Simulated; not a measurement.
# CHOSi (doublet): wB97M-V, B2PLYP, RPA-PBE over vertical spin and charge gaps and displaced geometries, cc-pVDZ

Aim: run CHOSi (doublet) with these functionals over vertical spin and charge gaps and displaced geometries, and hold them against the top wave-function level at the same points.

The runs use an electronic-structure code, Gaussian basis; cc-pVDZ, all electrons in the functionals, frozen cores in the correlation of double hybrids and RPA.

The runs, in order: wB97M-V, B2PLYP, RPA-PBE, at charge 0, doublet; charge 0, quartet; charge 1, singlet; charge 1, triplet; displaced geometry v1; displaced geometry v2.

25 further runs of the same task are left out: 15 that didn't finish, 10 set aside as unsound or not needed. Runs told in other sessions of the task aren't counted.

### 1 The system

The geometry is a PBE0/def2-TZVP stationary point (not a proven minimum).

4 atoms, charge 0, spin multiplicity 2.

Atoms are counted from 1 here; the program's logs count them from 0.

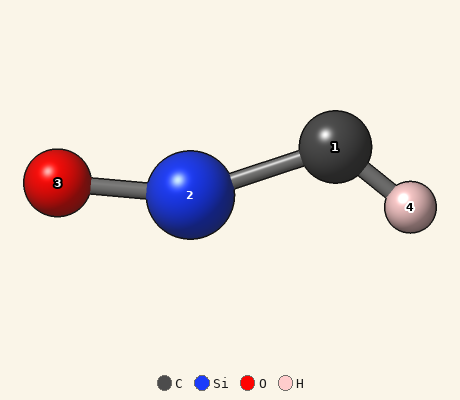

The geometry (carbon dark grey, silicon blue, oxygen red, hydrogen pink); atoms are numbered from 1 in the order of the file.

No dispersion term is added; wB97M-V holds VV10 nonlocal correlation.

The geometry shown and the zero of energy belong to the point charge 0, doublet. The yardstick, UCCSD(T), and other wave-function levels (R restricted, U unrestricted, valence and pair active spaces) come from earlier runs.

### 2 wB97M-V, charge 0, doublet

Input file in.yaml:

```yaml
crystal:
  periodic: [false, false, false]
  atoms:
    - {symbol: C, position_ang: [0.000000, -0.252496, 1.704393]}
    - {symbol: Si, position_ang: [0.000000, 0.153083, 0.018811]}
    - {symbol: O, position_ang: [0.000000, -0.110768, -1.469523]}
    - {symbol: H, position_ang: [0.000000, 0.501477, 2.492415]}
basis:
  gaussian: {orbitals: cc-pVDZ}
magnetization: {spin_polarized: true, initial_magnetization: 1}
hamiltonian: {xc: {name: wB97M-V}}
output: {forces: true, orbitals: {seedname: orbitals}}
```

Launch:

```bash
$ dft run in.yaml --threads 1 --pin off --events-out ev --progress --plain --max-ram 2393MiB
```

What it wrote (excerpt; [...] marks lines left out):

```text
Functional definition: wB97M-V
  name "wB97M-V"
  cite "Mardirossian & Head-Gordon, J. Chem. Phys. 144, 214110 (2016) doi:10.1063/1.4952647"
  cite "Becke, J. Chem. Phys. 107, 8554 (1997) doi:10.1063/1.475007"
  cite "Vydrov & Van Voorhis, J. Chem. Phys. 133, 244103 (2010) doi:10.1063/1.3521275"
  # Of w^i u^j: cxij and so on, Table III.
[...]
  gx(w, u) = 1 - cx + cx01*u + cx10*w
  gss(w, u) = css00 + css04*u^4 + css10*w + css20*w^2 + css43*w^4*u^3
  gos(w, u) = cos00 + cos10*w + (cos20 + cos21*u)*w^2 + (cos60 + cos61*u)*w^6
[...]
      + integral(e_c_pw_mod_opposite_spin*gos(b97_w_opposite, b97_u_opposite)) + vv10(b, c)
490 factors; integrals over basis functions are off by at most 6.1e-4 eV
147 factors; integrals over basis functions are off by at most 1.4e-5 eV
[...]
mean field -10972.26807124 eV, -403.2234143476 hartree, gradient 3.6e-5 eV, S^2 0.767676; 3 other end points of the search recorded, 0 dependent functions left out
[...]
reference -10972.26810215 eV, -403.2234154837 hartree; 15, 14 occupied and 36, 37 virtual orbitals, 490 factors
Total energy: -10972.26810215 eV, -403.2234154837 hartree
Atom 0 at     0.000000    -0.252496     1.704393 Å, force    -0.000000    -0.285183     0.092790 eV/Å
Atom 1 at     0.000000     0.153083     0.018811 Å, force    -0.000000     0.239902     1.189109 eV/Å
Atom 2 at     0.000000    -0.110768    -1.469523 Å, force    -0.000000    -0.199609    -1.480428 eV/Å
Atom 3 at     0.000000     0.501477     2.492415 Å, force    -0.000000     0.244890     0.198528 eV/Å
Dipole moment:    -0.000000     0.364869     0.420166 e Å
```

Run time: 7.5 s. Hardware: 1 thread of Intel Xeon Platinum 8375C at 2.90GHz, shared host.

From the report: ⟨S²⟩ of the determinant 0.768 (pure doublet: 0.75).

### 3 wB97M-V, charge 0, quartet

in.yaml, as its differences from that of step 2:

```diff
@@ -9,3 +9,3 @@
   gaussian: {orbitals: cc-pVDZ}
-magnetization: {spin_polarized: true, initial_magnetization: 1}
+magnetization: {spin_polarized: true, initial_magnetization: 3}
 hamiltonian: {xc: {name: wB97M-V}}
```

Same command.

What it wrote (excerpt; [...] marks lines left out):

```text
Functional definition: wB97M-V
  name "wB97M-V"
  cite "Mardirossian & Head-Gordon, J. Chem. Phys. 144, 214110 (2016) doi:10.1063/1.4952647"
  cite "Becke, J. Chem. Phys. 107, 8554 (1997) doi:10.1063/1.475007"
  cite "Vydrov & Van Voorhis, J. Chem. Phys. 133, 244103 (2010) doi:10.1063/1.3521275"
  # Of w^i u^j: cxij and so on, Table III.
[...]
  gx(w, u) = 1 - cx + cx01*u + cx10*w
  gss(w, u) = css00 + css04*u^4 + css10*w + css20*w^2 + css43*w^4*u^3
  gos(w, u) = cos00 + cos10*w + (cos20 + cos21*u)*w^2 + (cos60 + cos61*u)*w^6
[...]
      + integral(e_c_pw_mod_opposite_spin*gos(b97_w_opposite, b97_u_opposite)) + vv10(b, c)
490 factors; integrals over basis functions are off by at most 6.1e-4 eV
147 factors; integrals over basis functions are off by at most 1.4e-5 eV
[...]
mean field -10970.07427646 eV, -403.1427938765 hartree, gradient 2.8e-5 eV, S^2 3.759261; 0 other end points of the search recorded, 0 dependent functions left out
[...]
reference -10970.07430694 eV, -403.1427949966 hartree; 16, 13 occupied and 35, 38 virtual orbitals, 490 factors
Total energy: -10970.07430694 eV, -403.1427949966 hartree
Atom 0 at     0.000000    -0.252496     1.704393 Å, force    -0.000000    -1.269020     2.834927 eV/Å
Atom 1 at     0.000000     0.153083     0.018811 Å, force    -0.000000     3.438303    -1.138158 eV/Å
Atom 2 at     0.000000    -0.110768    -1.469523 Å, force    -0.000000    -1.796664    -2.211900 eV/Å
Atom 3 at     0.000000     0.501477     2.492415 Å, force    -0.000000    -0.372619     0.515131 eV/Å
Dipole moment:     0.000000    -0.012827     0.867079 e Å
```

It took 6.5 s on 1 thread of Intel Xeon Platinum 8375C at 2.90GHz, shared host.

From the report: ⟨S²⟩ of the determinant 3.759 (pure quartet: 3.75).

From charge 0, doublet: +2.194 eV.

### 4 wB97M-V, charge 1, singlet

in.yaml, as its differences from that of step 3:

```diff
@@ -9,4 +9,5 @@
   gaussian: {orbitals: cc-pVDZ}
-magnetization: {spin_polarized: true, initial_magnetization: 3}
+total_charge: 1
+magnetization: {spin_polarized: true, initial_magnetization: 0}
 hamiltonian: {xc: {name: wB97M-V}}
-output: {forces: true, orbitals: {seedname: orbitals}}
+output: {orbitals: {seedname: orbitals}}
```

Same command.

What it wrote (excerpt; [...] marks lines left out):

```text
Functional definition: wB97M-V
  name "wB97M-V"
  cite "Mardirossian & Head-Gordon, J. Chem. Phys. 144, 214110 (2016) doi:10.1063/1.4952647"
  cite "Becke, J. Chem. Phys. 107, 8554 (1997) doi:10.1063/1.475007"
  cite "Vydrov & Van Voorhis, J. Chem. Phys. 133, 244103 (2010) doi:10.1063/1.3521275"
  # Of w^i u^j: cxij and so on, Table III.
[...]
  gx(w, u) = 1 - cx + cx01*u + cx10*w
  gss(w, u) = css00 + css04*u^4 + css10*w + css20*w^2 + css43*w^4*u^3
  gos(w, u) = cos00 + cos10*w + (cos20 + cos21*u)*w^2 + (cos60 + cos61*u)*w^6
[...]
      + integral(e_c_pw_mod_opposite_spin*gos(b97_w_opposite, b97_u_opposite)) + vv10(b, c)
489 factors; integrals over basis functions are off by at most 6.1e-4 eV
147 factors; integrals over basis functions are off by at most 1.4e-5 eV
[...]
mean field -10962.20274481 eV, -402.8535204239 hartree, gradient 6.3e-6 eV, S^2 0.824999; 6 other end points of the search recorded, 0 dependent functions left out
reference -10962.20277535 eV, -402.8535215464 hartree; 14, 14 occupied and 37, 37 virtual orbitals, 489 factors
Total energy: -10962.20277535 eV, -402.8535215464 hartree
```

It took 13 s on 1 thread of Intel Xeon Platinum 8375C at 2.90GHz, shared host.

From the report: ⟨S²⟩ of the determinant 0.825 (pure singlet: 0.00). The determinant of wB97M-V (⟨S²⟩ 0.82) is far from a pure spin state, so its energy mixes those of several spin states; that is harmless only where they are near-degenerate.

From charge 0, doublet: +10.065 eV.

### 5 wB97M-V, charge 1, triplet

in.yaml, as its differences from that of step 4:

```diff
@@ -10,3 +10,3 @@
 total_charge: 1
-magnetization: {spin_polarized: true, initial_magnetization: 0}
+magnetization: {spin_polarized: true, initial_magnetization: 2}
 hamiltonian: {xc: {name: wB97M-V}}
```

Launched as before.

What it wrote (excerpt; [...] marks lines left out):

```text
Functional definition: wB97M-V
  name "wB97M-V"
  cite "Mardirossian & Head-Gordon, J. Chem. Phys. 144, 214110 (2016) doi:10.1063/1.4952647"
  cite "Becke, J. Chem. Phys. 107, 8554 (1997) doi:10.1063/1.475007"
  cite "Vydrov & Van Voorhis, J. Chem. Phys. 133, 244103 (2010) doi:10.1063/1.3521275"
  # Of w^i u^j: cxij and so on, Table III.
[...]
  gx(w, u) = 1 - cx + cx01*u + cx10*w
  gss(w, u) = css00 + css04*u^4 + css10*w + css20*w^2 + css43*w^4*u^3
  gos(w, u) = cos00 + cos10*w + (cos20 + cos21*u)*w^2 + (cos60 + cos61*u)*w^6
[...]
      + integral(e_c_pw_mod_opposite_spin*gos(b97_w_opposite, b97_u_opposite)) + vv10(b, c)
489 factors; integrals over basis functions are off by at most 6.1e-4 eV
147 factors; integrals over basis functions are off by at most 1.4e-5 eV
[...]
mean field -10962.66107736 eV, -402.8703638346 hartree, gradient 5.1e-5 eV, S^2 2.020089; 0 other end points of the search recorded, 0 dependent functions left out
reference -10962.66110780 eV, -402.8703649532 hartree; 15, 13 occupied and 36, 38 virtual orbitals, 489 factors
Total energy: -10962.66110780 eV, -402.8703649532 hartree
```

Run time: 7.5 s. Hardware: 1 thread of Intel Xeon Platinum 8375C at 2.90GHz, shared host.

From the report: ⟨S²⟩ of the determinant 2.020 (pure triplet: 2.00).

From charge 0, doublet: +9.607 eV.

### 6 wB97M-V, displaced geometry v1

Input file in.yaml:

```yaml
crystal:
  periodic: [false, false, false]
  atoms:
    - {symbol: C, position_ang: [-0.011813, -0.256304, 1.725366]}
    - {symbol: Si, position_ang: [-0.012646, 0.133132, 0.028631]}
    - {symbol: O, position_ang: [0.035318, -0.071409, -1.502316]}
    - {symbol: H, position_ang: [-0.067459, 0.478022, 2.489424]}
basis:
  gaussian: {orbitals: cc-pVDZ}
magnetization: {spin_polarized: true, initial_magnetization: 1}
hamiltonian: {xc: {name: wB97M-V}}
output: {orbitals: {seedname: orbitals}}
```

Launched as before.

What it wrote (excerpt; [...] marks lines left out):

```text
Functional definition: wB97M-V
  name "wB97M-V"
  cite "Mardirossian & Head-Gordon, J. Chem. Phys. 144, 214110 (2016) doi:10.1063/1.4952647"
  cite "Becke, J. Chem. Phys. 107, 8554 (1997) doi:10.1063/1.475007"
  cite "Vydrov & Van Voorhis, J. Chem. Phys. 133, 244103 (2010) doi:10.1063/1.3521275"
  # Of w^i u^j: cxij and so on, Table III.
[...]
  gx(w, u) = 1 - cx + cx01*u + cx10*w
  gss(w, u) = css00 + css04*u^4 + css10*w + css20*w^2 + css43*w^4*u^3
  gos(w, u) = cos00 + cos10*w + (cos20 + cos21*u)*w^2 + (cos60 + cos61*u)*w^6
[...]
      + integral(e_c_pw_mod_opposite_spin*gos(b97_w_opposite, b97_u_opposite)) + vv10(b, c)
490 factors; integrals over basis functions are off by at most 6.5e-4 eV
147 factors; integrals over basis functions are off by at most 1.4e-5 eV
[...]
mean field -10972.25920731 eV, -403.2230886044 hartree, gradient 4.2e-5 eV, S^2 0.766385; 4 other end points of the search recorded, 0 dependent functions left out
reference -10972.25923808 eV, -403.2230897349 hartree; 15, 14 occupied and 36, 37 virtual orbitals, 490 factors
Total energy: -10972.25923808 eV, -403.2230897349 hartree
```

Wall time 11 s (1 thread of Intel Xeon Platinum 8375C at 2.90GHz, shared host).

From the report: ⟨S²⟩ of the determinant 0.766 (pure doublet: 0.75).

From charge 0, doublet: +0.009 eV.

### 7 wB97M-V, displaced geometry v2

Input file in.yaml:

```yaml
crystal:
  periodic: [false, false, false]
  atoms:
    - {symbol: C, position_ang: [0.105909, -0.248476, 1.697353]}
    - {symbol: Si, position_ang: [-0.058965, 0.165477, 0.023365]}
    - {symbol: O, position_ang: [0.017655, -0.130798, -1.473150]}
    - {symbol: H, position_ang: [0.100764, 0.426177, 2.507002]}
basis:
  gaussian: {orbitals: cc-pVDZ}
magnetization: {spin_polarized: true, initial_magnetization: 1}
hamiltonian: {xc: {name: wB97M-V}}
output: {orbitals: {seedname: orbitals}}
```

Launched as before.

What it wrote (excerpt; [...] marks lines left out):

```text
Functional definition: wB97M-V
  name "wB97M-V"
  cite "Mardirossian & Head-Gordon, J. Chem. Phys. 144, 214110 (2016) doi:10.1063/1.4952647"
  cite "Becke, J. Chem. Phys. 107, 8554 (1997) doi:10.1063/1.475007"
  cite "Vydrov & Van Voorhis, J. Chem. Phys. 133, 244103 (2010) doi:10.1063/1.3521275"
  # Of w^i u^j: cxij and so on, Table III.
[...]
  gx(w, u) = 1 - cx + cx01*u + cx10*w
  gss(w, u) = css00 + css04*u^4 + css10*w + css20*w^2 + css43*w^4*u^3
  gos(w, u) = cos00 + cos10*w + (cos20 + cos21*u)*w^2 + (cos60 + cos61*u)*w^6
[...]
      + integral(e_c_pw_mod_opposite_spin*gos(b97_w_opposite, b97_u_opposite)) + vv10(b, c)
490 factors; integrals over basis functions are off by at most 6.1e-4 eV
147 factors; integrals over basis functions are off by at most 1.2e-5 eV
[...]
mean field -10972.23055156 eV, -403.2220355249 hartree, gradient 3.5e-5 eV, S^2 0.772559; 4 other end points of the search recorded, 0 dependent functions left out
reference -10972.23058234 eV, -403.2220366559 hartree; 15, 14 occupied and 36, 37 virtual orbitals, 490 factors
Total energy: -10972.23058234 eV, -403.2220366559 hartree
```

It took 10 s on 1 thread of Intel Xeon Platinum 8375C at 2.90GHz, shared host.

From the report: ⟨S²⟩ of the determinant 0.773 (pure doublet: 0.75).

From charge 0, doublet: +0.038 eV.

### 8 B2PLYP, charge 0, doublet

Input file in.yaml:

```yaml
crystal:
  periodic: [false, false, false]
  atoms:
    - {symbol: C, position_ang: [0.000000, -0.252496, 1.704393]}
    - {symbol: Si, position_ang: [0.000000, 0.153083, 0.018811]}
    - {symbol: O, position_ang: [0.000000, -0.110768, -1.469523]}
    - {symbol: H, position_ang: [0.000000, 0.501477, 2.492415]}
basis:
  gaussian: {orbitals: cc-pVDZ}
magnetization: {spin_polarized: true, initial_magnetization: 1}
hamiltonian: {xc: {name: B2PLYP}}
correlation: {electrons: outside_noble_gas}
```

The command is unchanged.

What it wrote (excerpt; [...] marks lines left out):

```text
Functional definition: B2PLYP
  name "B2PLYP"
  cite "Grimme, J. Chem. Phys. 124, 034108 (2006) doi:10.1063/1.2148954"
  cite "Becke, Phys. Rev. A 38, 3098 (1988) doi:10.1103/PhysRevA.38.3098"
  cite "Lee, Yang & Parr, Phys. Rev. B 37, 785 (1988) doi:10.1103/PhysRevB.37.785"
[...]
490 factors; integrals over basis functions are off by at most 6.1e-4 eV
[...]
mean field -10963.98533817 eV, -402.9190295217 hartree, gradient 7.7e-6 eV, S^2 0.832505; 4 other end points of the search recorded, 0 dependent functions left out
7 core orbitals not correlated: weight in the atoms' cores, before any rotation towards them, 1.000 or more for the frozen orbitals, at most 0.000 for the correlated occupied ones
reference -10963.98545205 eV, -402.9190337066 hartree; 8, 7 occupied and 36, 37 virtual orbitals, 490 factors
second order -13.63999967 eV of doubles, -0.00000000 eV of singles
Total energy: -10967.66825196 eV, -403.0543741071 hartree
```

It took 3.7 s on 1 thread of Intel Xeon Platinum 8375C at 2.90GHz, shared host.

From the report: ⟨S²⟩ of the determinant 0.833 (pure doublet: 0.75).

### 9 B2PLYP, charge 0, quartet

in.yaml, as its differences from that of step 8:

```diff
@@ -9,3 +9,3 @@
   gaussian: {orbitals: cc-pVDZ}
-magnetization: {spin_polarized: true, initial_magnetization: 1}
+magnetization: {spin_polarized: true, initial_magnetization: 3}
 hamiltonian: {xc: {name: B2PLYP}}
```

Launched as before.

What it wrote (excerpt; [...] marks lines left out):

```text
Functional definition: B2PLYP
  name "B2PLYP"
  cite "Grimme, J. Chem. Phys. 124, 034108 (2006) doi:10.1063/1.2148954"
  cite "Becke, Phys. Rev. A 38, 3098 (1988) doi:10.1103/PhysRevA.38.3098"
  cite "Lee, Yang & Parr, Phys. Rev. B 37, 785 (1988) doi:10.1103/PhysRevB.37.785"
[...]
490 factors; integrals over basis functions are off by at most 6.1e-4 eV
[...]
mean field -10962.18119732 eV, -402.8527285683 hartree, gradient 4.3e-6 eV, S^2 3.766069; 2 other end points of the search recorded, 0 dependent functions left out
7 core orbitals not correlated: weight in the atoms' cores, before any rotation towards them, 1.000 or more for the frozen orbitals, at most 0.000 for the correlated occupied ones
reference -10962.18131284 eV, -402.8527328133 hartree; 9, 6 occupied and 35, 38 virtual orbitals, 490 factors
second order -12.18939543 eV of doubles, -0.00000000 eV of singles
Total energy: -10965.47244960 eV, -402.9736798586 hartree
```

Run time: 2.6 s. Hardware: 1 thread of Intel Xeon Platinum 8375C at 2.90GHz, shared host.

From the report: ⟨S²⟩ of the determinant 3.766 (pure quartet: 3.75).

From charge 0, doublet: +2.196 eV.

### 10 B2PLYP, charge 1, singlet

in.yaml, as its differences from that of step 9:

```diff
@@ -9,3 +9,4 @@
   gaussian: {orbitals: cc-pVDZ}
-magnetization: {spin_polarized: true, initial_magnetization: 3}
+total_charge: 1
+magnetization: {spin_polarized: true, initial_magnetization: 0}
 hamiltonian: {xc: {name: B2PLYP}}
```

Same command.

What it wrote (excerpt; [...] marks lines left out):

```text
Functional definition: B2PLYP
  name "B2PLYP"
  cite "Grimme, J. Chem. Phys. 124, 034108 (2006) doi:10.1063/1.2148954"
  cite "Becke, Phys. Rev. A 38, 3098 (1988) doi:10.1103/PhysRevA.38.3098"
  cite "Lee, Yang & Parr, Phys. Rev. B 37, 785 (1988) doi:10.1103/PhysRevB.37.785"
[...]
489 factors; integrals over basis functions are off by at most 6.1e-4 eV
[...]
mean field -10954.33976608 eV, -402.5645612852 hartree, gradient 7.7e-6 eV, S^2 0.923959; 7 other end points of the search recorded, 0 dependent functions left out
7 core orbitals not correlated: weight in the atoms' cores, before any rotation towards them, 1.000 or more for the frozen orbitals, at most 0.000 for the correlated occupied ones
reference -10954.33987823 eV, -402.5645654069 hartree; 7, 7 occupied and 37, 37 virtual orbitals, 489 factors
second order -12.95316472 eV of doubles, -0.00000000 eV of singles
Total energy: -10957.83723271 eV, -402.6930908132 hartree
```

Run time: 8 s. Hardware: 1 thread of Intel Xeon Platinum 8375C at 2.90GHz, shared host.

From the report: ⟨S²⟩ of the determinant 0.924 (pure singlet: 0.00). The determinant of B2PLYP (⟨S²⟩ 0.92) is far from a pure spin state, so its energy mixes those of several spin states; that is harmless only where they are near-degenerate.

From charge 0, doublet: +9.831 eV.

### 11 B2PLYP, charge 1, triplet

in.yaml, as its differences from that of step 10:

```diff
@@ -10,3 +10,3 @@
 total_charge: 1
-magnetization: {spin_polarized: true, initial_magnetization: 0}
+magnetization: {spin_polarized: true, initial_magnetization: 2}
 hamiltonian: {xc: {name: B2PLYP}}
```

The command is unchanged.

What it wrote (excerpt; [...] marks lines left out):

```text
Functional definition: B2PLYP
  name "B2PLYP"
  cite "Grimme, J. Chem. Phys. 124, 034108 (2006) doi:10.1063/1.2148954"
  cite "Becke, Phys. Rev. A 38, 3098 (1988) doi:10.1103/PhysRevA.38.3098"
  cite "Lee, Yang & Parr, Phys. Rev. B 37, 785 (1988) doi:10.1103/PhysRevB.37.785"
[...]
489 factors; integrals over basis functions are off by at most 6.1e-4 eV
[...]
mean field -10954.75208051 eV, -402.5797135613 hartree, gradient 7.4e-6 eV, S^2 2.068612; 4 other end points of the search recorded, 0 dependent functions left out
7 core orbitals not correlated: weight in the atoms' cores, before any rotation towards them, 1.000 or more for the frozen orbitals, at most 0.000 for the correlated occupied ones
reference -10954.75219325 eV, -402.5797177044 hartree; 8, 6 occupied and 36, 38 virtual orbitals, 489 factors
second order -12.53915847 eV of doubles, -0.00000000 eV of singles
Total energy: -10958.13776604 eV, -402.7041352095 hartree
```

Run time: 3.8 s. Hardware: 1 thread of Intel Xeon Platinum 8375C at 2.90GHz, shared host.

From the report: ⟨S²⟩ of the determinant 2.069 (pure triplet: 2.00).

From charge 0, doublet: +9.530 eV.

### 12 B2PLYP, displaced geometry v1

Input file in.yaml:

```yaml
crystal:
  periodic: [false, false, false]
  atoms:
    - {symbol: C, position_ang: [-0.011813, -0.256304, 1.725366]}
    - {symbol: Si, position_ang: [-0.012646, 0.133132, 0.028631]}
    - {symbol: O, position_ang: [0.035318, -0.071409, -1.502316]}
    - {symbol: H, position_ang: [-0.067459, 0.478022, 2.489424]}
basis:
  gaussian: {orbitals: cc-pVDZ}
magnetization: {spin_polarized: true, initial_magnetization: 1}
hamiltonian: {xc: {name: B2PLYP}}
correlation: {electrons: outside_noble_gas}
```

Same command.

What it wrote (excerpt; [...] marks lines left out):

```text
Functional definition: B2PLYP
  name "B2PLYP"
  cite "Grimme, J. Chem. Phys. 124, 034108 (2006) doi:10.1063/1.2148954"
  cite "Becke, Phys. Rev. A 38, 3098 (1988) doi:10.1103/PhysRevA.38.3098"
  cite "Lee, Yang & Parr, Phys. Rev. B 37, 785 (1988) doi:10.1103/PhysRevB.37.785"
[...]
490 factors; integrals over basis functions are off by at most 6.5e-4 eV
[...]
mean field -10963.95493454 eV, -402.9179122086 hartree, gradient 5.7e-6 eV, S^2 0.816655; 4 other end points of the search recorded, 0 dependent functions left out
7 core orbitals not correlated: weight in the atoms' cores, before any rotation towards them, 1.000 or more for the frozen orbitals, at most 0.000 for the correlated occupied ones
reference -10963.95504770 eV, -402.9179163673 hartree; 8, 7 occupied and 36, 37 virtual orbitals, 490 factors
second order -13.83972949 eV of doubles, -0.00000000 eV of singles
Total energy: -10967.69177466 eV, -403.0552385503 hartree
```

Wall time 4.4 s (1 thread of Intel Xeon Platinum 8375C at 2.90GHz, shared host).

From the report: ⟨S²⟩ of the determinant 0.817 (pure doublet: 0.75).

From charge 0, doublet: -0.024 eV.

(Part 1 of 2 ends here.)
